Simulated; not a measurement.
# Ti9SnO20: the cost of one run

All numbers below are computed with an electronic-structure code (DFT PBEsol, scalar-relativistic, plane waves, PAW).

3 further runs of the same task are left out: 3 set aside as unsound or not needed.

### Step 1. The system as given

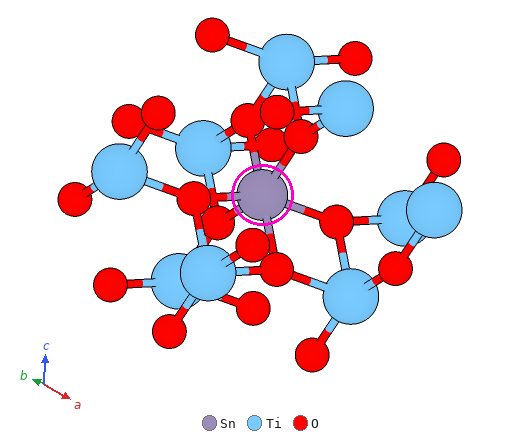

The starting structure, seen slightly off an axis (tin purple, titanium blue, oxygen red). Each atom of the cell is drawn once, at one copy chosen for all pictures, so bonds across the cell's faces may be missing. Ringed: Sn1.

The coordinates of this cell stand in the input of its own run.

The host was relaxed before at PBEsol: a = 3.769 Å, b = 3.769 Å, c = 9.558 Å, α = 90.00°, β = 90.00°, γ = 90.00° (conventional cell), 11.314 Å³/atom.

Places, in fractions of the supercell: Sn in place of Ti at (0.400, 0.600, 0.800). The start keeps the symmetry of the ideal site.

Earlier runs gave the host's free energy in this supercell, -35998.650 eV, its gap, 2.11 eV.

### Step 2. Charge 0, atoms relaxed

input.yaml

```yaml
crystal:
  lattice:
    - [-5.6531885842, 1.8843961947, -4.7791519191]
    - [-1.8843961947, -5.6531885842, 4.7791519191]
    - [1.8843961947, 5.6531885842, 4.7791519191]
  atoms:
    - { symbol: Sn, position: [0.4, 0.6, 0.8] }
    - { symbol: Ti, position: [0.0, 0.0, 0.0] }
    - { symbol: Ti, position: [0.8, 0.2, 0.6] }
    - { symbol: Ti, position: [0.6, 0.4, 0.2] }
    - { symbol: Ti, position: [0.2, 0.8, 0.4] }
    - { symbol: Ti, position: [0.7, 0.55, 0.65] }
    - { symbol: Ti, position: [0.3, 0.95, 0.85] }
    - { symbol: Ti, position: [0.1, 0.15, 0.45] }
    - { symbol: Ti, position: [0.9, 0.35, 0.05] }
    - { symbol: Ti, position: [0.5, 0.75, 0.25] }
    - { symbol: O, position: [0.7, 0.7574304757, 0.8574304757] }
    - { symbol: O, position: [0.3, 0.1574304757, 0.0574304757] }
    - { symbol: O, position: [0.1, 0.3574304757, 0.6574304757] }
    - { symbol: O, position: [0.9, 0.5574304757, 0.2574304757] }
    - { symbol: O, position: [0.5, 0.9574304757, 0.4574304757] }
    - { symbol: O, position: [0.6, 0.6074304757, 0.4074304757] }
    - { symbol: O, position: [0.2, 0.0074304757, 0.6074304757] }
    - { symbol: O, position: [1.0, 0.2074304757, 0.2074304757] }
    - { symbol: O, position: [0.8, 0.4074304757, 0.8074304757] }
    - { symbol: O, position: [0.4, 0.8074304757, 0.0074304757] }
    - { symbol: O, position: [0.7, 0.3425695243, 0.4425695243] }
    - { symbol: O, position: [0.3, 0.7425695243, 0.6425695243] }
    - { symbol: O, position: [0.1, 0.9425695243, 0.2425695243] }
    - { symbol: O, position: [0.9, 0.1425695243, 0.8425695243] }
    - { symbol: O, position: [0.5, 0.5425695243, 0.0425695243] }
    - { symbol: O, position: [0.4, 0.3925695243, 0.5925695243] }
    - { symbol: O, position: [1.0, 0.7925695243, 0.7925695243] }
    - { symbol: O, position: [0.8, 0.9925695243, 0.3925695243] }
    - { symbol: O, position: [0.6, 0.1925695243, 0.9925695243] }
    - { symbol: O, position: [0.2, 0.5925695243, 0.1925695243] }
  host:
    lattice:
      - [-1.8843961947, 1.8843961947, 4.7791519191]
      - [1.8843961947, -1.8843961947, 4.7791519191]
      - [1.8843961947, 1.8843961947, -4.7791519191]
    atoms:
      - { symbol: Ti, position: [0.0, 0.0, 0.0] }
      - { symbol: Ti, position: [0.75, 0.25, 0.5] }
      - { symbol: O, position: [0.9574304757, 0.4574304757, 0.5] }
      - { symbol: O, position: [0.2074304757, 0.2074304757, 0.0] }
      - { symbol: O, position: [0.5425695243, 0.0425695243, 0.5] }
      - { symbol: O, position: [0.7925695243, 0.7925695243, 0.0] }
basis:
  ecutwfc: 420
  xc_grid: 2
kpoints:
  mp_grid: { grid: [2, 2, 2], shift: [0.5, 0.5, 0.5] }
hamiltonian:
  xc: pbesol
scf:
  occupations: { method: gaussian, width: 0.02 }
output:
  forces: true
  stress: false
  eigenvalues: true
  charged_corrections: { defect_position: [0.4, 0.6, 0.8] }
  write_density: true
  write_potential: true
  elf: true
  volumetric_format: npy
relax:
  adjacent_minimum: "off"
  f_tol: 0.03
  max_steps: 40
```

Command:

```
dft run input.yaml --threads 8 --pin off --max-ram 16384MiB --backend cpu --events-out ev --progress --plain --runs-dir out
```

What time and memory should one allow on 8 threads of Arm Neoverse V2, shared host?

About 22 s, with a peak of 1.1 GiB.
